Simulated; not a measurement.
# CrSe2: which magnetic order is lowest, part 2 of 2

Wanted: the moments of CrSe2 and the energy of each order that was tried.

Plane-wave spin-polarised DFT; first run at PBEsol with U = 3.5 eV on Cr d; each input names its own settings.

So far, largest site moment (μB): step 2 (order 1, typed as ferro +) 2.96; step 3 (start 2: antiferro q=(0,1/2,1/2) +−) 2.90.

**4. Order 3, typed as antiferro q=(0,1/2,0) +− (continued)**

Level of this step: PBEsol with U = 3.5 eV on Cr d; plane-wave spin-polarised DFT, collinear, PAW, self-consistent single point; PAW set soft_1.

Site moment by atom:

```csv
atom,site moment (μB)
Cr1,2.90
Cr2,-2.90
Se3,-0.06
Se4,0.06
Se5,0.06
Se6,-0.06
```

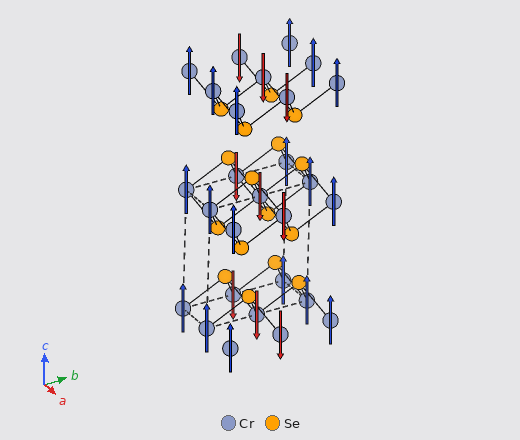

Site moment as arrows, the longest 2.90 μB. Up and down stand for the sign. Arrows give size and sign along the axis of quantisation, drawn up and down the page. The two directions have two colours. Bonds to atoms that aren't drawn are left out. 2×1×2 cells are drawn. Some periodic images of atoms are drawn too.

The run ends antiferromagnetic, with moments up to 2.90 μB, 29.2 meV an atom above the first run in free energy.

**5. Start 4: antiferro q=(0,0,1/2) +−**

The density is converged from the given moments; the state reached depends on that start.

The shells start from the occupation matrices of the lowest run so far, in the hope that the orders share one orbital state.

This order needs a doubled cell of 6 atoms.

This run holds the same structure in another cell (b 7.056 → 3.528 Å, c 5.773 → 11.546 Å).

The input, input.yaml:

```yaml
crystal:
  lattice:
    - [3.5280658036, 0.0, 0.0]
    - [-1.7640329018, 3.0553946121, 0.0]
    - [0.0, 0.0, 11.5460537256]
  atoms:
    - { symbol: Cr, position: [0.0, 0.0, 0.0], spin: 3.0 }
    - { symbol: Cr, position: [0.0, 0.0, 0.5], spin: -3.0 }
    - { symbol: Se, position: [0.66666667, 0.33333333, 0.376425505] }
    - { symbol: Se, position: [0.66666667, 0.33333333, 0.876425505] }
    - { symbol: Se, position: [0.33333333, 0.66666667, 0.123574495] }
    - { symbol: Se, position: [0.33333333, 0.66666667, 0.623574495] }
magnetization:
  spin_polarized: true
kpoints:
  mp_grid: { grid: [10, 10, 3] }
hamiltonian:
  xc: pbesol
  hubbard:
    occupation_matrices:
      a0_more:
        matrix:
          - [0.9655, 0.0, 0.0, 0.0, 0.0]
          - [0.0, 0.7187, 0.0, 0.0, -0.1626]
          - [0.0, 0.0, 0.7187, -0.1626, 0.0]
          - [0.0, 0.0, -0.1626, 0.8545, 0.0]
          - [0.0, -0.1626, 0.0, 0.0, 0.8545]
      a0_less:
        matrix:
          - [0.0695, 0.0, 0.0, 0.0, 0.0]
          - [0.0, 0.2132, 0.0, 0.0, 0.1005]
          - [0.0, 0.0, 0.2132, 0.1005, 0.0]
          - [0.0, 0.0, 0.1005, 0.1426, 0.0]
          - [0.0, 0.1005, 0.0, 0.0, 0.1426]
    sites:
      - { site: 0, l: d, u_eff: 3.5, starting_ns: [{ spin: up, occupation_matrix: a0_more }, { spin: down, occupation_matrix: a0_less }] }
      - { site: 1, l: d, u_eff: 3.5, starting_ns: [{ spin: up, occupation_matrix: a0_less }, { spin: down, occupation_matrix: a0_more }] }
    projectors: ortho-atomic
  pseudopotentials: { kind: paw, paw: { folder: soft_1 }, xc_functional: pbe }
scf:
  occupations: { method: fermi_dirac, width: 0.05 }
  lower_state_search: "off"
checkpoint:
  write: ground.run
  compress: false
  write_wavefunctions: false
  write_every: 100000
```

Run with:

```
> dft run input.yaml --threads 4 --pin off --max-ram 8192MiB --backend cpu --events-out ev --progress --plain --runs-dir out
```

Numbers of over 12 decimals in the logs are rounded to 6 here.

The program printed:

```text
[...]
Crystal: 6 atoms, lattice volume = 124.462 Å³
Basis set: ecut = 420 eV, 2409 PW (Γ)
Bands: 59, of which v1, the nominal top of the filled ones, is band 46 counted from 1 (45 counted from 0)
Symmetry: 12 space group operations
[...]
k-points: 36 of 300
[...]
Starting moments: Σ|m| = 6 μB on 2 of 6 sites
[...]
Free energy (F): -28392.940849 eV
[...]
Internal energy: -28392.912209 eV  (E = F + TS)
E sigma→0 (E₀):  -28392.926529 eV
Entropy (-TS):   -0.028640 eV (-4.773 meV/atom)
Fermi energy:    8.975683 eV
[...]
--- Specified on-site occupations, and those of the state reported ---
  electrons in the specified blocks: 9.7860 specified, 9.7766 found
[...]
Occupation matrices written to <dir>
[key lines of the parts left out:]
SCF converged after 15 iterations
Magnetization: 0.0000 μB (46.0000 up, 46.0000 down)
```

The job ended after 4.8 s (4 threads of Arm Neoverse V2, shared host; peak memory 0.73 GiB).

The run ends antiferromagnetic, with moments up to 3.00 μB, 3.05 meV an atom above the first run in free energy.

**6. Energies of the orders**

Lowest of the starts tried; no proof of the ground state. Ranking, by row:

```csv
typed order,final state,order kept,energy over the lowest (meV an atom),energy (meV a magnetic atom),largest moment (μB),net moment (μB a cell),atoms
ferro +,ferromagnetic,yes,0,0,2.965,2.536,3
"antiferro q=(0,0,1/2) +-",antiferromagnetic,yes,3.047,9.14,2.998,0,6
"antiferro q=(0,1/2,0) +-",antiferromagnetic,yes,29.17,87.51,2.904,0,6
"antiferro q=(0,1/2,1/2) +-",antiferromagnetic,yes,29.87,89.61,2.899,0,6
```

**7. Against a Heisenberg model**

Couplings from a run on the lowest state (constrained moments), the nearest shells, then any above a tenth of the largest J:

```csv
pair,distance (Å),mean J (meV),range within the shell (meV)
Cr–Cr,3.53,8.75,0
Cr–Cr,5.77,2.06,0
Cr–Cr,6.11,2.41,0
Cr–Cr,6.77,0.562,0
Cr–Cr,7.06,0.466,0
Cr–Cr,8.41,-0.678,0.67
Cr–Cr,9.12,0.00469,0
Cr–Cr,9.33,-0.410,0
```

With E = −Σ J e·e over ordered pairs, summed pair by pair out to 10.98 Å, the orders cost (meV a magnetic atom):

```csv
typed order,self-consistent,from the couplings
ferro +,0.0,0.0
"antiferro q=(0,0,1/2) +-",9.1,5.4
"antiferro q=(0,1/2,0) +-",87.5,81.0
"antiferro q=(0,1/2,1/2) +-",89.6,90.3
```

**8. Summary of results**

| Quantity | Value |
| --- | --- |
| lowest state found | ferromagnetic (typed ferro +) |
| largest site moment in that state | 2.96 μB |
| net moment a cell in that state | 2.54 μB |
| next state | antiferromagnetic, 9.14 meV a magnetic atom higher |

What this shows: Of the runs that finished, the ferromagnetic state from the start «ferro +» lies lowest, with moments up to 2.96 μB, 9.1 meV a magnetic atom below the next, an antiferromagnetic state. The moments on Cr change by no more than 4 % between the orders, so they keep their size. The couplings rank the orders as the self-consistent runs do; the largest miss is 6.52 meV, on an order at 87.5 meV.

Caveats: The k meshes of the cells are not all equivalent, which blurs small differences. Only free energies at a smearing of 0.05 eV are compared; with states at the Fermi level the differences shift at zero width. Only 4 distinct end states were reached, which is no proof of the ground state: further patterns and wavevectors are not in the ranking. The cell is a computed entry of a database, at its computed volume; whether it is the phase that this substance takes at low temperature was not checked, so the results belong to this structure alone. This state has no gap, for one spin at least. Whether the real crystal is a metal was not checked: correlation or a distortion that this level or cell lacks can open a gap in such compounds, and a U can create order in a metal.

[Logs and program files are shortened in this print: banners, set-up blocks, solver, clock and traceback lines can be left out without a mark of their own.]

[Logs are printed without paths, hosts, clocks, repeated set-up lines and the standing remarks that a program may print on its own settings, such as how far it seeks lower states.]

[Hosts, paths, dates, database ids (printed as entryN), source tags and the programs' standing remarks are cut or masked in the printed files.]

[Where a cell is said to come from a database of computed structures, the database is the Materials Project.]
